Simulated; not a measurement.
# WSeS: electron bands

WSeS, trigonal, space group P3m1 (No. 156), with a = 3.248 Å and c = 22.773 Å. The plot shows bands taken from an LDA calculation by the program (a plane-wave cutoff of 420 eV and 12 × 12 × 2 k-points). Dots are the computed points. Zero is the top of the valence band.

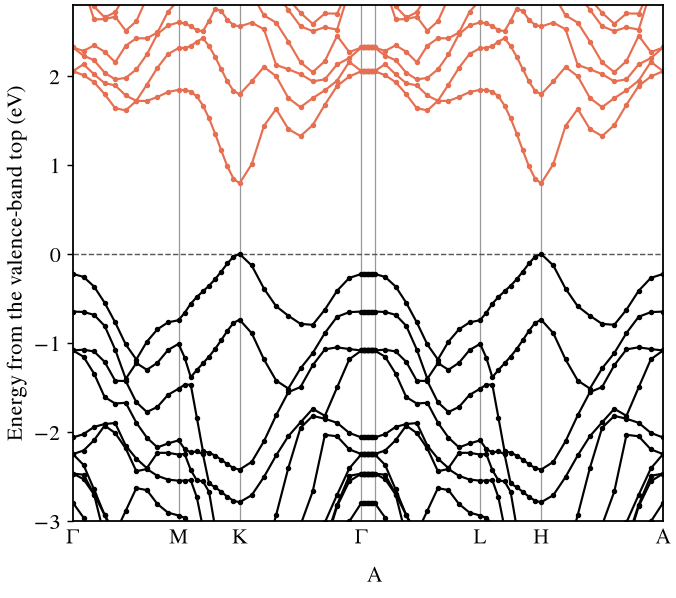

## Read from the plot

1. Where on the path does the valence band peak?
2. Where does the lowest empty state lie?
3. Is the gap on this path direct, and how large is it?

## Answers

1. At K and H.
2. At K and H.
3. Direct, 0.79 eV.

No spin–orbit coupling is included, which for W changes the bands noticeably.

Cost of the run (SCF and bands, LDA, WSeS, 6 atoms, k-mesh 12×12×2, cutoff 420 eV): 39 s of wall time on 4 threads of Arm Neoverse V2, shared host.
